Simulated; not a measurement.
# CH₆BClSi: one molecule under many settings

Aim: run CH₆BClSi under a spread of inputs, and see what each costs and gives.

Program: an electronic-structure code, Gaussian basis. Level of theory: the settings change from run to run. These are calculated values, not measurements.

**1. The molecule**

The geometry comes from an earlier relaxation with PBE0-D4 in a triple-zeta def2 set; it is a stationary point, not always the lowest conformer.

SMILES `B[SiH](C)Cl`, 10 atoms, charge 0, spin multiplicity 1.

Atoms are counted from 1 here; the program's logs count them from 0.

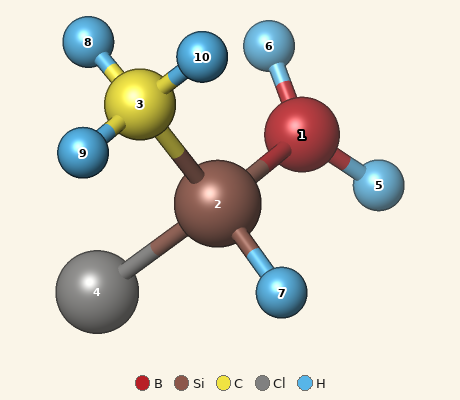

The geometry (boron red, silicon brown, carbon yellow, chlorine grey, hydrogen blue); atoms are numbered from 1 in the order of the file.

**2. wB97X-V/cc-pVTZ-DK**

Set apart from the defaults: a point charge of 2.00 e beside it, high accuracy, the search for lower states set to off.

The input, in.yaml:

```yaml
crystal:
  periodic: [false, false, false]
  atoms:
    - {symbol: B, position_ang: [-0.977171, 1.488576, -0.506114]}
    - {symbol: Si, position_ang: [0.198242, -0.127511, -0.585934]}
    - {symbol: C, position_ang: [0.802317, -0.852972, 1.017925]}
    - {symbol: Cl, position_ang: [-1.269265, -1.374563, -1.394844]}
    - {symbol: H, position_ang: [-1.087016, 2.222437, -1.442395]}
    - {symbol: H, position_ang: [-1.687639, 1.667740, 0.439192]}
    - {symbol: H, position_ang: [1.310107, -0.081157, -1.571921]}
    - {symbol: H, position_ang: [-0.018240, -0.952112, 1.731214]}
    - {symbol: H, position_ang: [1.246873, -1.837456, 0.856762]}
    - {symbol: H, position_ang: [1.564893, -0.204084, 1.459114]}
basis:
  gaussian: {orbitals: cc-pVTZ-DK, point_charges: [{charge: 2.00, position_ang: [4.180, 0.255, 0.568]}]}
hamiltonian: {xc: {name: wB97X-V}}
accuracy: high
scf: {lower_state_search: off}
```

Launch:

```console
$ dft run in.yaml --threads 2 --pin off --events-out ev --progress --plain --max-ram 4352MiB
```

The log of the run, cut to the lines that bear on the results:

```text
Functional definition: wB97X-V
  name "wB97X-V"
  cite "Mardirossian & Head-Gordon, Phys. Chem. Chem. Phys. 16, 9904 (2014) doi:10.1039/C3CP54374A"
  cite "Becke, J. Chem. Phys. 107, 8554 (1997) doi:10.1063/1.475007"
  cite "Vydrov & Van Voorhis, J. Chem. Phys. 133, 244103 (2010) doi:10.1063/1.3521275"
[...]
      + integral(e_c_pw_opposite_spin*poly(b97_u_opposite, cos0, cos1)) + vv10(b, c)
[...]
3725 factors; integrals over basis functions are off by at most 3.8e-9 eV
523 factors; integrals over basis functions are off by at most 2.4e-9 eV
[...]
mean field -22266.27980408 eV, -818.2706901735 hartree, gradient 7.3e-8 eV, S^2 0.000000; 0 other end points of the search recorded, 0 dependent functions left out
reference -22266.27980388 eV, -818.2706901661 hartree; 24, 24 occupied and 188, 188 virtual orbitals, 3725 factors
Total energy: -22266.27980388 eV, -818.2706901661 hartree
Relativity: scalar
Checks for a lower state left out: stability, starts, cluster_reference, orbital_swaps, neighbouring_geometries, increment
```

It took 38 s on 2 threads of Arm Neoverse V2, shared host; peak memory 1.4 GiB.

**3. B2PLYP/aug-pcseg-2**

This run has charge -1, multiplicity 2, coordinates scaled by 1.05, the search for lower states set to full.

The input, in.yaml:

```yaml
crystal:
  periodic: [false, false, false]
  atoms:
    - {symbol: B, position_ang: [-1.026030, 1.563005, -0.531420]}
    - {symbol: Si, position_ang: [0.208154, -0.133887, -0.615230]}
    - {symbol: C, position_ang: [0.842433, -0.895620, 1.068821]}
    - {symbol: Cl, position_ang: [-1.332729, -1.443291, -1.464586]}
    - {symbol: H, position_ang: [-1.141367, 2.333559, -1.514515]}
    - {symbol: H, position_ang: [-1.772021, 1.751127, 0.461152]}
    - {symbol: H, position_ang: [1.375613, -0.085215, -1.650518]}
    - {symbol: H, position_ang: [-0.019152, -0.999718, 1.817775]}
    - {symbol: H, position_ang: [1.309217, -1.929329, 0.899600]}
    - {symbol: H, position_ang: [1.643138, -0.214289, 1.532069]}
basis:
  gaussian: {orbitals: aug-pcseg-2}
total_charge: -1
magnetization: {spin_polarized: true, initial_magnetization: 1}
hamiltonian: {xc: {name: B2PLYP}}
scf: {lower_state_search: full}
```

Launched as before.

The log of the run, cut to the lines that bear on the results:

```text
Functional definition: B2PLYP
  name "B2PLYP"
  cite "Grimme, J. Chem. Phys. 124, 034108 (2006) doi:10.1063/1.2148954"
  cite "Becke, Phys. Rev. A 38, 3098 (1988) doi:10.1103/PhysRevA.38.3098"
  cite "Lee, Yang & Parr, Phys. Rev. B 37, 785 (1988) doi:10.1103/PhysRevB.37.785"
[...]
2011 factors; integrals over basis functions are off by at most 7.0e-4 eV
[...]
mean field -22199.66596530 eV, -815.8226767509 hartree, gradient 5.8e-6 eV, S^2 0.754684; 6 other end points of the search recorded, 0 dependent functions left out
12 core orbitals not correlated: weight in the atoms' cores, before any rotation towards them, 1.000 or more for the frozen orbitals, at most 0.000 for the correlated occupied ones
reference -22199.66619013 eV, -815.8226850130 hartree; 13, 12 occupied and 305, 306 virtual orbitals, 2011 factors
second order -20.47098592 eV of doubles, -0.00000000 eV of singles
Total energy: -22205.19335633 eV, -816.0258046243 hartree
```

Run time: 90 s. Hardware: 2 threads of Arm Neoverse V2, shared host; peak memory 1.9 GiB.

⟨S²⟩ 0.755.

**4. PBE0/def2-SVP**

Options: charge -1, multiplicity 2.

The input, in.yaml:

```yaml
crystal:
  periodic: [false, false, false]
  atoms:
    - {symbol: B, position_ang: [-0.977171, 1.488576, -0.506114]}
    - {symbol: Si, position_ang: [0.198242, -0.127511, -0.585934]}
    - {symbol: C, position_ang: [0.802317, -0.852972, 1.017925]}
    - {symbol: Cl, position_ang: [-1.269265, -1.374563, -1.394844]}
    - {symbol: H, position_ang: [-1.087016, 2.222437, -1.442395]}
    - {symbol: H, position_ang: [-1.687639, 1.667740, 0.439192]}
    - {symbol: H, position_ang: [1.310107, -0.081157, -1.571921]}
    - {symbol: H, position_ang: [-0.018240, -0.952112, 1.731214]}
    - {symbol: H, position_ang: [1.246873, -1.837456, 0.856762]}
    - {symbol: H, position_ang: [1.564893, -0.204084, 1.459114]}
basis:
  gaussian: {orbitals: def2-SVP}
total_charge: -1
magnetization: {spin_polarized: true, initial_magnetization: 1}
hamiltonian: {xc: {name: PBE0}}
```

Same command.

The log of the run:

```text
Functional definition: PBE0
  name "PBE0"
  cite "Adamo & Barone, J. Chem. Phys. 110, 6158 (1999) doi:10.1063/1.478522"
  cite "Perdew, Burke & Ernzerhof, Phys. Rev. Lett. 77, 3865 (1996) doi:10.1103/PhysRevLett.77.3865"
  parent pbe
  parameter a = 0.25
  parameter kappa = 0.804
  parameter beta = 0.06672455060314922
  exchange = (1 - a)*pbe_x(kappa = kappa, mu = beta*pi^2/3) + a*exact_x
  correlation = pbe_c(beta = beta)
928 factors; integrals over basis functions are off by at most 1.2e-3 eV
mean field evaluation 1: about -22190.1593 eV, gradient 2.6e1 eV
mean field evaluation 2: about -22189.3757 eV, gradient 2.8e1 eV
mean field evaluation 4: about -22194.6816 eV, gradient 7.6e-1 eV
mean field evaluation 8: about -22194.7813 eV, gradient 1.1e-1 eV
mean field evaluation 16: about -22194.7814 eV, gradient 3.3e-4 eV
mean field -22194.78144591 eV, -815.6431739739 hartree, gradient 7.9e-5 eV, S^2 0.753958; 0 other end points of the search recorded, 0 dependent functions left out
reference -22194.78147289 eV, -815.6431749656 hartree; 25, 24 occupied and 69, 70 virtual orbitals, 928 factors
Total energy: -22194.78147289 eV, -815.6431749656 hartree
```

It took 3 s on 2 threads of Arm Neoverse V2, shared host.

⟨S²⟩ 0.754.

**5. LC-wPBE/x2c-TZVPPall**

This run has high accuracy, the search for lower states set to full.

Changes to in.yaml since step 4:

```diff
@@ -14,5 +14,6 @@
 basis:
-  gaussian: {orbitals: def2-SVP}
-total_charge: -1
-magnetization: {spin_polarized: true, initial_magnetization: 1}
-hamiltonian: {xc: {name: PBE0}}
+  gaussian: {orbitals: x2c-TZVPPall}
+hamiltonian: {xc: {name: LC-wPBE}}
+accuracy: high
+scf: {lower_state_search: full}
+output: {forces: true}
```

Same command.

The log of the run, cut to the lines that bear on the results:

```text
Functional definition: LC-wPBE
  name "LC-wPBE"
  cite "Vydrov & Scuseria, J. Chem. Phys. 125, 234109 (2006) doi:10.1063/1.2409292"
  cite "Heyd & Scuseria, J. Chem. Phys. 120, 7274 (2004) doi:10.1063/1.1668634"
  cite "Ernzerhof & Perdew, J. Chem. Phys. 109, 3313 (1998) doi:10.1063/1.476928"
  cite "Perdew, Burke & Ernzerhof, Phys. Rev. Lett. 77, 3865 (1996) doi:10.1103/PhysRevLett.77.3865"
  parent pbe
[...]
3950 factors; integrals over basis functions are off by at most 3.4e-8 eV
783 factors; integrals over basis functions are off by at most 2.1e-9 eV
[...]
mean field -22262.21414620 eV, -818.1212800020 hartree, gradient 3.1e-8 eV, S^2 0.000000; 0 other end points of the search recorded, 0 dependent functions left out
[...]
reference -22262.21414620 eV, -818.1212800020 hartree; 24, 24 occupied and 206, 206 virtual orbitals, 3950 factors
[...]
Relativity: scalar
Atom 0 at    -0.977171     1.488576    -0.506114 Å, force     0.019152     0.033154     0.020063 eV/Å
Atom 1 at     0.198242    -0.127511    -0.585934 Å, force    -0.088388    -0.145650    -0.030784 eV/Å
Atom 2 at     0.802317    -0.852972     1.017925 Å, force    -0.006780     0.041355    -0.041227 eV/Å
Atom 3 at    -1.269265    -1.374563    -1.394844 Å, force     0.153201     0.073651     0.068182 eV/Å
Atom 4 at    -1.087016     2.222437    -1.442395 Å, force     0.007945    -0.040580     0.053281 eV/Å
Atom 5 at    -1.687639     1.667740     0.439192 Å, force     0.042879    -0.005325    -0.055456 eV/Å
Atom 6 at     1.310107    -0.081157    -1.571921 Å, force    -0.084645     0.009619     0.074684 eV/Å
Atom 7 at    -0.018240    -0.952112     1.731214 Å, force     0.063501     0.005313    -0.059308 eV/Å
Atom 8 at     1.246873    -1.837456     0.856762 Å, force    -0.042363     0.084933     0.005515 eV/Å
Atom 9 at     1.564893    -0.204084     1.459114 Å, force    -0.064502    -0.056469    -0.034950 eV/Å
Dipole moment:     0.286375     0.183080     0.289816 e Å
```

Wall time 27 s (2 threads of Arm Neoverse V2, shared host); peak memory 1.5 GiB.

Largest force 0.183 eV/Å, dipole 2.15 D.

**6. PBEsol/cc-pVTZ-DK**

Options: charge +1, multiplicity 2, atoms shaken by 0.08 Å, finite nuclei, D3(BJ) with three-body dispersion.

The input, in.yaml:

```yaml
crystal:
  periodic: [false, false, false]
  atoms:
    - {symbol: B, position_ang: [-1.114968, 1.567362, -0.429063]}
    - {symbol: Si, position_ang: [0.226363, -0.046281, -0.623250]}
    - {symbol: C, position_ang: [0.894595, -0.696043, 1.214111]}
    - {symbol: Cl, position_ang: [-1.215877, -1.419032, -1.273212]}
    - {symbol: H, position_ang: [-1.075472, 2.087929, -1.532863]}
    - {symbol: H, position_ang: [-1.722154, 1.683037, 0.366749]}
    - {symbol: H, position_ang: [1.332646, -0.026223, -1.569194]}
    - {symbol: H, position_ang: [-0.029241, -1.063286, 1.623999]}
    - {symbol: H, position_ang: [1.231662, -1.851645, 0.796208]}
    - {symbol: H, position_ang: [1.589305, -0.301151, 1.382800]}
basis:
  gaussian: {orbitals: cc-pVTZ-DK, nuclear_model: gaussian}
total_charge: 1
magnetization: {spin_polarized: true, initial_magnetization: 1}
hamiltonian: {xc: {name: PBEsol}, dispersion: d3bjatm}
output: {forces: true}
```

The command is unchanged.

The log of the run, cut to the lines that bear on the results:

```text
Functional definition: PBEsol
  name "PBEsol"
  cite "Perdew et al., Phys. Rev. Lett. 100, 136406 (2008) doi:10.1103/PhysRevLett.100.136406"
  cite "Perdew, Burke & Ernzerhof, Phys. Rev. Lett. 77, 3865 (1996) doi:10.1103/PhysRevLett.77.3865"
  parent pbesol
[...]
1285 factors; their error is unknown
[...]
mean field -22201.31030983 eV, -815.8831052975 hartree, gradient 8.0e-6 eV, S^2 0.752620; 3 other end points of the search recorded, 0 dependent functions left out
[...]
reference -22201.31035327 eV, -815.8831068942 hartree; 24, 23 occupied and 188, 189 virtual orbitals, 1285 factors
Total energy: -22201.40368459 eV, -815.8865367569 hartree
Relativity: scalar
Atom 0 at    -1.114968     1.567362    -0.429063 Å, force     3.930854    -0.909273    -6.026398 eV/Å
Atom 1 at     0.226363    -0.046281    -0.623250 Å, force     0.110131    -1.737044     1.114064 eV/Å
Atom 2 at     0.894595    -0.696043     1.214111 Å, force   -18.030869   -14.041297    -8.680635 eV/Å
Atom 3 at    -1.215877    -1.419032    -1.273212 Å, force     0.393528     0.856441     0.271003 eV/Å
Atom 4 at    -1.075472     2.087929    -1.532863 Å, force     0.221505    -0.100902     0.243537 eV/Å
Atom 5 at    -1.722154     1.683037     0.366749 Å, force    -4.225000     0.815264     5.851877 eV/Å
Atom 6 at     1.332646    -0.026223    -1.569194 Å, force     0.359122     0.283295    -0.598935 eV/Å
Atom 7 at    -0.029241    -1.063286     1.623999 Å, force    -0.313849     0.914221     1.636041 eV/Å
Atom 8 at     1.231662    -1.851645     0.796208 Å, force    -0.426831     2.785865     0.314824 eV/Å
Atom 9 at     1.589305    -0.301151     1.382800 Å, force    17.981409    11.133430     5.874621 eV/Å
Dipole moment:     0.255241     0.613477     0.306502 e Å
```

Wall time 8.5 s (2 threads of Arm Neoverse V2, shared host); peak memory 0.37 GiB.

Largest force 24.446 eV/Å, ⟨S²⟩ 0.753.

[end of part 1 of 2]
